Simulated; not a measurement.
# Relaxation around Hf on the Ge site in Ge₃N₄

Hf on the Ge site in Ge₃N₄, a crystal with space group P6₃/m: neutral, in a supercell of 56 atoms. The atoms were relaxed with PBEsol.

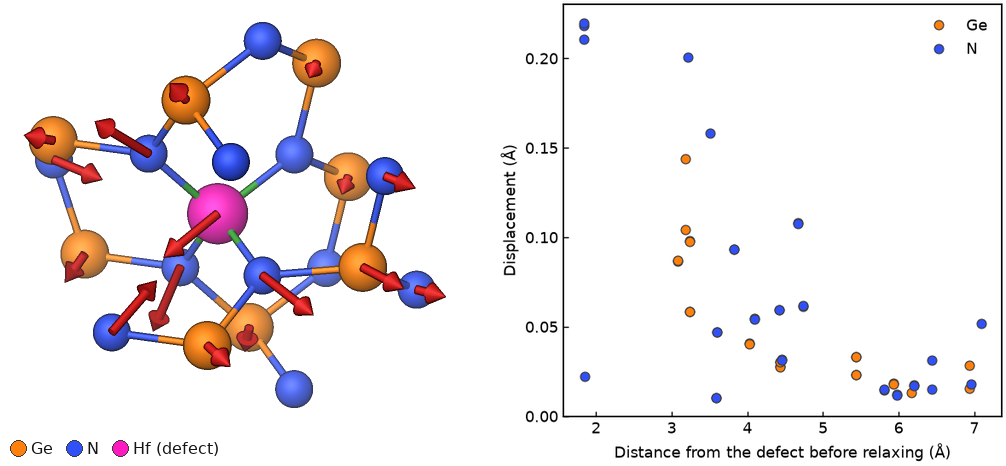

Left: the surroundings of the defect before relaxing, with arrows 7 times as long as the displacements. Right: how far each other atom moves.

The nearest neighbours of the Hf atom are four N. Their distance from it grows from 1.84 to 2.00 Å on average. Hf itself leaves the site's centre by 0.19 Å. The largest displacement of another atom is 0.22 Å; beyond 4.0 Å, half the shortest distance between a defect and its periodic image, no atom moves by more than 0.11 Å.

Run time: 74 s on 4 threads of Arm Neoverse V1, shared host (relaxation of atoms, PBEsol, HfGe23N32, 56 atoms, k-mesh 1×1×1, cutoff 420 eV).
